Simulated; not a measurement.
# BGeS (quartet): geometry optimisation

Where does this start of BGeS (quartet) end when it is relaxed?

Program: an electronic-structure code, Gaussian basis. Level of theory: UKS PBE0/def2-TZVP. These are calculated values, not measurements.

**1. The starting structure**

3 atoms, charge 0, spin multiplicity 4.

Atoms are counted from 1 here; the program's logs count them from 0.

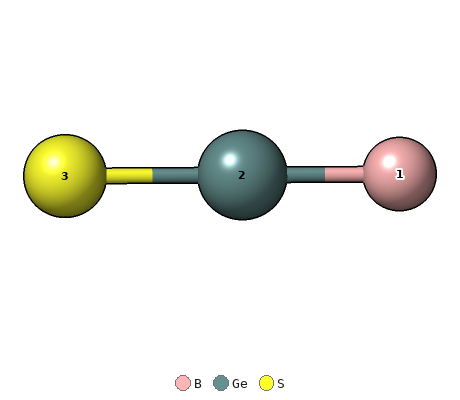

Start geometry, drawn with boron pink, germanium teal, sulfur yellow; atoms are numbered from 1 in the order of the file.

Coordinates:

```tsv
atom	x (Å)	y (Å)	z (Å)
B1	0.00000	0.00000	-1.91820
Ge2	0.00000	0.00000	-0.07842
S3	0.00000	0.00000	1.99662
```

The start was built by rule and, where that kept it together, relaxed with GFN2-xTB. Sticks and bond lists go by distance. No spin-orbit coupling is included. 

**2. Relaxation**

The input, in.yaml:

```yaml
crystal:
  periodic: [false, false, false]
  atoms:
    - {symbol: B, position_ang: [0.000000, 0.000000, -1.918198]}
    - {symbol: Ge, position_ang: [0.000000, 0.000000, -0.078423]}
    - {symbol: S, position_ang: [0.000000, 0.000000, 1.996621]}
basis:
  gaussian: {orbitals: def2-TZVP}
magnetization: {spin_polarized: true, initial_magnetization: 3}
hamiltonian: {xc: pbe0}
relax: {f_tol: 0.004, max_steps: 80}
```

Started as:

```
$ dft run in.yaml --threads 1 --pin off --events-out ev --progress --plain --max-ram 2176MiB
```

What it wrote (excerpt; [...] marks lines left out):

```text
Functional definition: PBE0
  name "PBE0"
  cite "Adamo & Barone, J. Chem. Phys. 110, 6158 (1999) doi:10.1063/1.478522"
  cite "Perdew, Burke & Ernzerhof, Phys. Rev. Lett. 77, 3865 (1996) doi:10.1103/PhysRevLett.77.3865"
  parent pbe
[...]
841 factors; their error is unknown
[...]
mean field -68014.30098292 eV, -2499.4794593735 hartree, gradient 8.2e-5 eV, S^2 3.760882; 0 other end points of the search recorded, 0 dependent functions left out
[...]
reference -68014.30100800 eV, -2499.4794602949 hartree; 28, 25 occupied and 88, 91 virtual orbitals, 841 factors
relax step   1: F+E_penalty+E_count = -68014.30098292 eV  Δ(F+E_penalty+E_count) = +0.000e0 eV  max|allowed force component| = 2.483e0 eV/Å  Δτ_max = 0.0000 Å  (32 SCF iters, accepted)
[...]
relax step   3: F+E_penalty+E_count = -68014.37594983 eV  Δ(F+E_penalty+E_count) = -5.390e-3 eV  max|allowed force component| = 9.741e-2 eV/Å  Δτ_max = 0.0150 Å  (34 SCF iters, accepted)
[...]
relax step   4: F+E_penalty+E_count = -68014.37605671 eV  Δ(F+E_penalty+E_count) = -1.069e-4 eV  max|allowed force component| = 7.993e-4 eV/Å  Δτ_max = 0.0014 Å  (36 SCF iters, accepted)
841 factors; their error is unknown
mean field -68014.37605671 eV, -2499.4822182843 hartree, gradient 4.1e-5 eV, S^2 3.758399; 1 other end points of the search recorded, 0 dependent functions left out
[...]
reference -68014.37608188 eV, -2499.4822192093 hartree; 28, 25 occupied and 88, 91 virtual orbitals, 841 factors
Total energy: -68014.37608188 eV, -2499.4822192093 hartree
Atom 0 at    -0.000000    -0.000000    -1.917892 Å, force    -0.000000    -0.000000    -0.000584 eV/Å
Atom 1 at     0.000000     0.000000    -0.043658 Å, force     0.000000    -0.000000     0.000799 eV/Å
Atom 2 at    -0.000000    -0.000000     1.961550 Å, force    -0.000000    -0.000000    -0.000216 eV/Å
Dipole moment:    -0.000000     0.000000    -0.236005 e Å
```

It took 29 s on 1 thread of Arm Neoverse V1, shared host; peak memory 0.27 GiB.

Relaxation path:

```tsv
step	energy from step 1 (eV)	largest force component (eV/Å)
1	0.0000	2.4834
2	-0.0696	0.4666
3	-0.0750	0.0974
4	-0.0751	0.0008
```

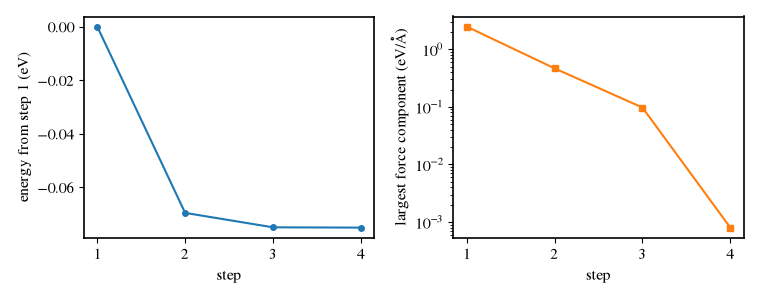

Energy and force, step by step.

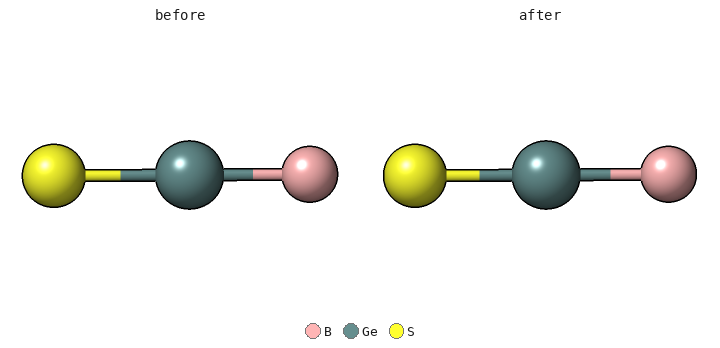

Before and after, at one scale.

Distances of close pairs at the start and the end, largest changes first:

```tsv
bond	before (Å)	after (Å)	change (Å)
Ge2–S3	2.075	2.005	-0.070
B1–Ge2	1.840	1.874	+0.034
```

Mulliken charges at the end point, from the report:

```tsv
atom	value (e)
B1	-0.06
Ge2	0.34
S3	-0.28
```

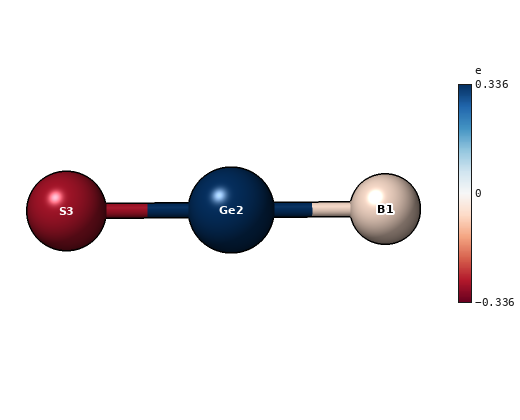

Mulliken charges at the end point, from the report, as colours on the atoms.

At the end: Bond lengths: B1–Ge2 1.874 Å, Ge2–S3 2.005 Å. Angles: B1–Ge2–S3 180.0°.

**3. Outcome**

```
                  quantity           value
                     steps               4
             energy gained        0.075 eV
shift from the start (rms)         0.029 Å
              total energy  -68014.3761 eV
             dipole moment          1.13 D
                      ⟨S²⟩           3.758
```

**Reading.** The bonds of the start are those of the end. Ge2–S3 went from 2.075 to 2.005 Å. No vibrations were run, so this is a stationary point, not a proven minimum, and this spin need not be the ground state's.
